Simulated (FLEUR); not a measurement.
**GdAg: parallel and opposed starts**

Aim: find out whether GdAg carries moments, and which collinear order costs least.

Calculated with FLEUR MaX-R8.1; PBE with U = 6.7 eV, J = 0.7 eV on Gd f; all-electron FLAPW, Dirac cores, scalar-relativistic bands.

**1. Set-up**

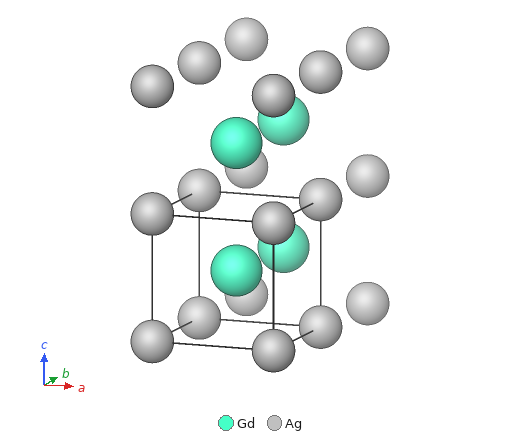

Start, viewed slightly off an axis; gadolinium teal, silver light grey. 1×2×2 cells are drawn. Some periodic images of atoms are drawn too.

**2. Start 1: ferro +**

The parallel start comes first: it shows whether parallel moments hold. A Hubbard U acts on the open shell, since semilocal functionals spread its electrons too much.

The file n_mmp_mat seeds the f occupations with whole cubic orbitals by Hund's first rule, so that the U acts from the first pass. inpgen writes inp.xml from crystal.txt; cutoffs, mixing, functional, smearing and local orbitals are then set in the file. The k list default-1 (kpts.xml, not shown) is a Γ-centred 6×6×6 mesh; where the ranks do not divide the number of points, some are split in two of half the weight.

inp.xml reads:

```
<?xml version="1.0" encoding="UTF-8" standalone="no"?>
<fleurInput fleurInputVersion="0.39">
   <comment>
      GdAg
   </comment>
   <calculationSetup>
      <cutoffs Kmax="3.6" Gmax="10.8" GmaxXC="10.8" numbands="0"/>
      <scfLoop itmax="130" minDistance="0.0001" maxIterBroyd="15" imix="Anderson" alpha="0.05" precondParam="0.0" spinf="2.0" sdNocoIR="T"/>
      <coreElectrons ctail="T" frcor="F" kcrel="0" coretail_lmax="0"/>
      <xcFunctional name="pbe" relativisticCorrections="F"/>
      <magnetism jspins="2"/>
      <soc l_soc="F" theta="0.0" phi="0.0" spav="F"/>
      <expertModes spex="0" secvar="F"/>
      <geometryOptimization l_f="F" forcealpha="1.0" forcemix="BFGS" epsdisp="0.00001" epsforce="0.00001"/>
      <ldaU l_linMix="F" mixParam="0.05" spinf="1.0"/>
   </calculationSetup>
   <cell>
      <bzIntegration valenceElectrons="35.0" mode="hist" fermiSmearingEnergy="0.00110248">
         <kPointListSelection listName="default-1"/>
         <xi:include xmlns:xi="http://www.w3.org/2001/XInclude" href="kpts.xml"> </xi:include>
      </bzIntegration>
      <xi:include xmlns:xi="http://www.w3.org/2001/XInclude" href="sym.xml"> </xi:include>
      <bulkLattice scale="1.0">
         <bravaisMatrix>
            <row-1>    6.9031695331637994     0.0000000000000000     0.0000000000000000</row-1>
            <row-2>    0.0000000000000000     6.9031695331637994     0.0000000000000000</row-2>
            <row-3>    0.0000000000000000     0.0000000000000000     6.9031695331637994</row-3>
         </bravaisMatrix>
      </bulkLattice>
   </cell>
   <atomSpecies>
      <species name="Gadolinium7.001" element="Gd" atomicNumber="64">
         <mtSphere radius="2.8" gridPoints="925" logIncrement="0.014"/>
         <atomicCutoffs lmax="10" lnonsphr="8"/>
         <electronConfig flipSpins="F">
            <coreConfig>(1s1/2) (2s1/2) (2p1/2) (2p3/2) (3s1/2) (3p1/2) (3p3/2) (4s1/2) (3d3/2) (3d5/2) (4p1/2) (4p3/2) (4d3/2) (4d5/2)</coreConfig>
            <valenceConfig>(5s1/2) (5p1/2) (5p3/2) (6s1/2) (4f5/2) (4f7/2) (5d3/2) (5d5/2)</valenceConfig>
            <stateOccupation state="(4f5/2)" spinUp="2.5005" spinDown="0.4995"/>
            <stateOccupation state="(4f7/2)" spinUp="4.0" spinDown="0.0"/>
            <stateOccupation state="(5d3/2)" spinUp="0.4" spinDown="0.0"/>
            <stateOccupation state="(5d5/2)" spinUp="0.6" spinDown="0.0"/>
         </electronConfig>
         <energyParameters s="6" p="6" d="5" f="4"/>
         <ldaU l="3" U="6.7" J="0.7" l_amf="F"/>
         <lo type="SCLO" l="0" n="5" eDeriv="0"/>
         <lo type="SCLO" l="1" n="5" eDeriv="0"/>
      </species>
      <species name="Silver (Ag)" element="Ag" atomicNumber="47">
         <mtSphere radius="2.8" gridPoints="925" logIncrement="0.014"/>
         <atomicCutoffs lmax="10" lnonsphr="8"/>
         <electronConfig flipSpins="F">
            <coreConfig>(1s1/2) (2s1/2) (2p1/2) (2p3/2) (3s1/2) (3p1/2) (3p3/2) (4s1/2) (3d3/2) (3d5/2)</coreConfig>
            <valenceConfig>(4p1/2) (4p3/2) (5s1/2) (4d3/2) (4d5/2)</valenceConfig>
            <stateOccupation state="(5s1/2)" spinUp="0.500000" spinDown="0.500000"/>
         </electronConfig>
         <energyParameters s="5" p="5" d="4" f="4"/>
         <lo type="SCLO" l="1" n="4" eDeriv="0"/>
      </species>
   </atomSpecies>
   <atomGroups>
      <atomGroup species="Gadolinium7.001">
         <relPos label="                   1">1.000/2.000 1.000/2.000 1.000/2.000</relPos>
         <force calculate="T" relaxXYZ="TTT"/>
      </atomGroup>
      <atomGroup species="Silver (Ag)">
         <relPos label="                   2">.0000000000 .0000000000 .0000000000</relPos>
         <force calculate="T" relaxXYZ="TTT"/>
      </atomGroup>
   </atomGroups>
   <output dos="F" band="F" slice="F">
      <bandDOS minEnergy="-.5*Htr" maxEnergy="0.5*Htr" sigma="0.015" storeEVData="T"/>
      <plotting iplot="0" polar="F">
         <plot TwoD="T" vec1="  1.0  0.0  0.0" vec2="  0.0  1.0  0.0" vec3="  0.0  0.0  1.0" zero="  0.0  0.0  0.0" file="plot"/>
      </plotting>
      <moessbauerParams electricFieldGradient="F" isomerShift="F" coreHyperfine="F" valenceHyperfine="F"/>
   </output>
</fleurInput>
```

crystal.txt reads:

```
GdAg
&input film=F cartesian=F /
3.65300000000  0.00000000000  0.00000000000
0.00000000000  3.65300000000  0.00000000000
0.00000000000  0.00000000000  3.65300000000
1.8897261246
1.0 1.0 1.0

2
64 0.50000000000  0.50000000000  0.50000000000 : 7.001
47 0.00000000000  0.00000000000  0.00000000000

&kpt div1=6 div2=6 div3=6 gamma=T /
```

Run with:

```bash
OMP_NUM_THREADS=1 inpgen -f crystal.txt > inpgen.log  # inp.xml is then edited as shown
OMP_NUM_THREADS=1 mpirun -n 4 fleur_MPI > fleur.log
```

What it wrote:

```text
Welcome to FLEUR        (www.flapw.de)
      MaX-Release 8.1          (www.max-centre.eu)

 ========== k-point set info ==========
 Selected k-point list: default-1
 k-point list type: mesh
 6 x 6 x 6
 Number of k points: 20

 ------------Calculation Setup---------------------------
 Number of MPI-tasks      :            4
 Number of PE/node        :            4
 Number of OMP-threads    :            1
 k-points in parallel     :            4
 pe's per k-point         :            1
 No of k-point loops      :            5
 Eigenvalue solver        :       lapack
 Number of basis functions:          292
 Approximate size of matrices (H+S) per k-point:         0.001 GB
 --------------------------------------------------------
 Iteration:     1   Distance:      22.92499800 me/bohr^3
 Iteration:     2   Distance:      21.82721494 me/bohr^3
 Iteration:     3   Distance:      14.40965775 me/bohr^3
 Iteration:     4   Distance:       9.38579542 me/bohr^3
 Iteration:     5   Distance:       1.65515871 me/bohr^3
 Iteration:     6   Distance:       0.64638645 me/bohr^3
 Iteration:     7   Distance:       0.71419151 me/bohr^3
 Iteration:     8   Distance:       0.29065729 me/bohr^3
 Iteration:     9   Distance:       0.29136720 me/bohr^3
 Iteration:    10   Distance:       0.13243948 me/bohr^3
 Iteration:    11   Distance:       0.08759401 me/bohr^3
 Iteration:    12   Distance:       0.06496060 me/bohr^3
 Iteration:    13   Distance:       0.03914401 me/bohr^3
 Iteration:    14   Distance:       0.01236179 me/bohr^3
 Iteration:    15   Distance:       0.00862013 me/bohr^3
 Iteration:    16   Distance:       0.00841368 me/bohr^3
 Iteration:    17   Distance:       0.00673469 me/bohr^3
 Iteration:    18   Distance:       0.00244430 me/bohr^3
 Iteration:    19   Distance:       0.00188250 me/bohr^3
 Iteration:    20   Distance:       0.00102632 me/bohr^3
 Iteration:    21   Distance:       0.00065037 me/bohr^3
 Iteration:    22   Distance:       0.00019935 me/bohr^3
 Iteration:    23   Distance:       0.00012191 me/bohr^3
 Iteration:    24   Distance:       0.00005425 me/bohr^3

 ********************************************************************
 Run finished successfully
 Stop message:
   all done
 ********************************************************************

--- out.xml (last complete iteration) ---
<iteration numberForCurrentRun="   24" overallNumber="   24">
         [... left out ...]
         <bandgap value="0.0252263325" units="eV"/>
         <sumValenceSingleParticleEnergies value="-13.9189780030" units="Htr"/>
         <FermiEnergy value="0.3075797424" units="Htr"/>
         <valenceDensity>
            <mtCharges spin="1">
               <mtCharge atomType="1" total="11.5362745" s="1.1108239" p="2.9877992" d="0.4621598" f="6.9729122"/>
               <mtCharge atomType="2" total="8.2427129" s="0.3602098" p="3.2261172" d="4.6485865" f="0.0055697"/>
            </mtCharges>
            <mtCharges spin="2">
               <mtCharge atomType="1" total="4.4129860" s="1.0994884" p="2.9597542" d="0.3287457" f="0.0224938"/>
               <mtCharge atomType="2" total="8.2598742" s="0.3797094" p="3.2127843" d="4.6616366" f="0.0041485"/>
            </mtCharges>
            <spinDependentCharge spin="1" total="21.1015345" interstitial="1.3225472" mtSpheres="19.7789874"/>
            <spinDependentCharge spin="2" total="13.8984655" interstitial="1.2256053" mtSpheres="12.6728602"/>
            <totalCharge value="35.0000000000"/>
         </valenceDensity>
         [... left out ...]
         <allElectronCharges>
            <spinDependentCharge spin="1" total="59.1015345" interstitial="1.3226294" mtSpheres="57.7789051"/>
            <spinDependentCharge spin="2" total="51.8984655" interstitial="1.2256888" mtSpheres="50.6727766"/>
            <totalCharge value="110.9999999778"/>
         </allElectronCharges>
         <magneticMomentsInMTSpheres units="muBohr">
            <globalMagMoment atomType="1" vec="0.00000   0.00000   7.12329"/>
            <localMagMoment atomType="1" vec="0.00000   0.00000   7.12329"/>
            <globalMagMoment atomType="2" vec="0.00000   0.00000  -0.01716"/>
            <localMagMoment atomType="2" vec="0.00000   0.00000  -0.01716"/>
         </magneticMomentsInMTSpheres>
         <moessbauerParams unitsHFF="kG" unitsIS="e/bohr^3" unitsEFG="Htr/bohr^2">
         </moessbauerParams>
         <totalEnergy value="   -16597.8814837888" units="Htr">
            <sumOfEigenvalues value="   -10127.3053102907">
               <coreElectrons value="-10113.3863322876"/>
               <valenceElectrons value="-13.9189780030"/>
            </sumOfEigenvalues>
            <densityCoulombPotentialIntegral value="-27470.5181798913"/>
            <densityEffectivePotentialIntegral value="-27992.8257701347"/>
            <chargeDenXCDenIntegral value="-399.8833441018"/>
            <FockExchangeEnergyValence value="0.0000000000"/>
            <FockExchangeEnergyCore value="0.0000000000"/>
            <atomTypeDependentContributions atomType="1">
               <electronNucleiInteractionDifferentMTs value="13841.3476249900"/>
               <MadelungTerm value="-31.1042332589"/>
            </atomTypeDependentContributions>
            <atomTypeDependentContributions atomType="2">
               <electronNucleiInteractionDifferentMTs value="6444.2541141516"/>
               <MadelungTerm value="-12.3193201428"/>
            </atomTypeDependentContributions>
            <dftUCorrection value="-0.7657829579"/>
            <tkbTimesEntropy value="0.0002355179"/>
            <freeEnergy value="-16597.8817193066"/>
            <extrapolationTo0K value="-16597.8816015477"/>
         </totalEnergy>
         <ldaUDensityMatrix>
            <densityMatrixFor spin="1" atomType="1" uIndex="1" l="3" U="6.70000000" J="0.70000000">
               (+0.99595,+0.00000) (+0.00000,+0.00000) (+0.00000,+0.00000) (+0.00000,+0.00000) (-0.00048,+0.00000) (+0.00000,+0.00000) (+0.00000,+0.00000)
               (+0.00000,+0.00000) (+0.99651,+0.00000) (+0.00000,+0.00000) (+0.00000,+0.00000) (+0.00000,+0.00000) (+0.00006,+0.00000) (+0.00000,+0.00000)
               (+0.00000,+0.00000) (+0.00000,+0.00000) (+0.99620,+0.00000) (+0.00000,+0.00000) (+0.00000,+0.00000) (+0.00000,+0.00000) (-0.00048,+0.00000)
               (+0.00000,+0.00000) (+0.00000,+0.00000) (+0.00000,+0.00000) (+0.99558,+0.00000) (+0.00000,+0.00000) (+0.00000,+0.00000) (+0.00000,+0.00000)
               (-0.00048,+0.00000) (+0.00000,+0.00000) (+0.00000,+0.00000) (+0.00000,+0.00000) (+0.99620,+0.00000) (+0.00000,+0.00000) (+0.00000,+0.00000)
               (+0.00000,+0.00000) (+0.00006,+0.00000) (+0.00000,+0.00000) (+0.00000,+0.00000) (+0.00000,+0.00000) (+0.99651,+0.00000) (+0.00000,+0.00000)
               (+0.00000,+0.00000) (+0.00000,+0.00000) (-0.00048,+0.00000) (+0.00000,+0.00000) (+0.00000,+0.00000) (+0.00000,+0.00000) (+0.99595,+0.00000)
            </densityMatrixFor>
            <densityMatrixFor spin="2" atomType="1" uIndex="1" l="3" U="6.70000000" J="0.70000000">
               (+0.00292,+0.00000) (+0.00000,+0.00000) (+0.00000,+0.00000) (+0.00000,+0.00000) (-0.00060,+0.00000) (+0.00000,+0.00000) (+0.00000,+0.00000)
               (+0.00000,+0.00000) (+0.00388,+0.00000) (+0.00000,+0.00000) (+0.00000,+0.00000) (+0.00000,+0.00000) (-0.00019,+0.00000) (+0.00000,+0.00000)
               (+0.00000,+0.00000) (+0.00000,+0.00000) (+0.00322,+0.00000) (+0.00000,+0.00000) (+0.00000,+0.00000) (+0.00000,+0.00000) (-0.00060,+0.00000)
               (+0.00000,+0.00000) (+0.00000,+0.00000) (+0.00000,+0.00000) (+0.00245,+0.00000) (+0.00000,+0.00000) (+0.00000,+0.00000) (+0.00000,+0.00000)
               (-0.00060,+0.00000) (+0.00000,+0.00000) (+0.00000,+0.00000) (+0.00000,+0.00000) (+0.00322,+0.00000) (+0.00000,+0.00000) (+0.00000,+0.00000)
               (+0.00000,+0.00000) (-0.00019,+0.00000) (+0.00000,+0.00000) (+0.00000,+0.00000) (+0.00000,+0.00000) (+0.00388,+0.00000) (+0.00000,+0.00000)
               (+0.00000,+0.00000) (+0.00000,+0.00000) (-0.00060,+0.00000) (+0.00000,+0.00000) (+0.00000,+0.00000) (+0.00000,+0.00000) (+0.00292,+0.00000)
            </densityMatrixFor>
         </ldaUDensityMatrix>
         <ldaUDensityMatrixConvergence>
            <distance spin="1" distance="0.000000"/>
            <distance spin="2" distance="0.000000"/>
         </ldaUDensityMatrixConvergence>
         <densityConvergence units="me/bohr^3">
            <chargeDensity spin="1" distance="0.0000357454"/>
            <chargeDensity spin="2" distance="0.0000307600"/>
            <overallChargeDensity distance="0.0000387866"/>
            <spinDensity distance="0.0000542533"/>
         </densityConvergence>
      </iteration>
```

Wall time 18 s (4 MPI ranks of Arm Neoverse V1, shared host); peak memory 0.24 GiB.

Spin moment in the muffin-tin sphere by atom:

| atom | spin moment in the muffin-tin sphere (μB) |
| --- | --- |
| Gd1 | 7.12 |
| Ag2 | -0.02 |

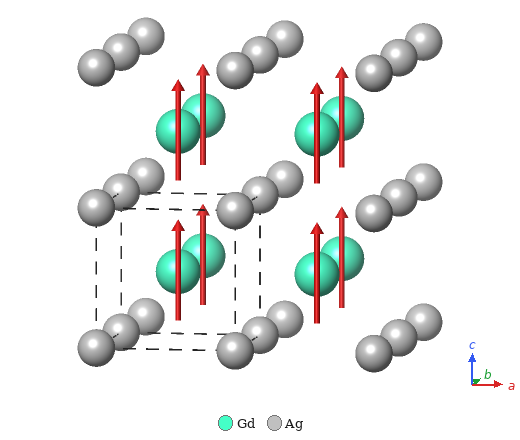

Spin moment in the muffin-tin sphere as arrows, the longest 7.12 μB. Up and down stand for the sign. Arrows give size and sign along the axis of quantisation, drawn up and down the page. 2×2×2 cells are drawn. Some periodic images of atoms are drawn too.

Read from the output:

| Property | Result |
| --- | --- |
| free energy | -451651.3703 eV |
| program's band gap on this mesh (in a metal only a level spacing) | 0.02523 eV |
| magnetization | 7.203 μB |
| final state | ferromagnetic |

After 24 cycles the largest moment stands at 7.12 μB.

(Continued in part 2 of 3.)

[Logs and program files are shortened in this print: banners, set-up blocks, solver, clock and traceback lines can be left out without a mark of their own.]

[Logs are printed without paths, hosts, clocks, repeated set-up lines and the standing remarks that a program may print on its own settings, such as how far it seeks lower states.]

[Hosts, paths, dates, database ids (printed as entryN), source tags and the programs' standing remarks are cut or masked in the printed files.]

[Where a cell is said to come from a database of computed structures, the database is the Materials Project.]
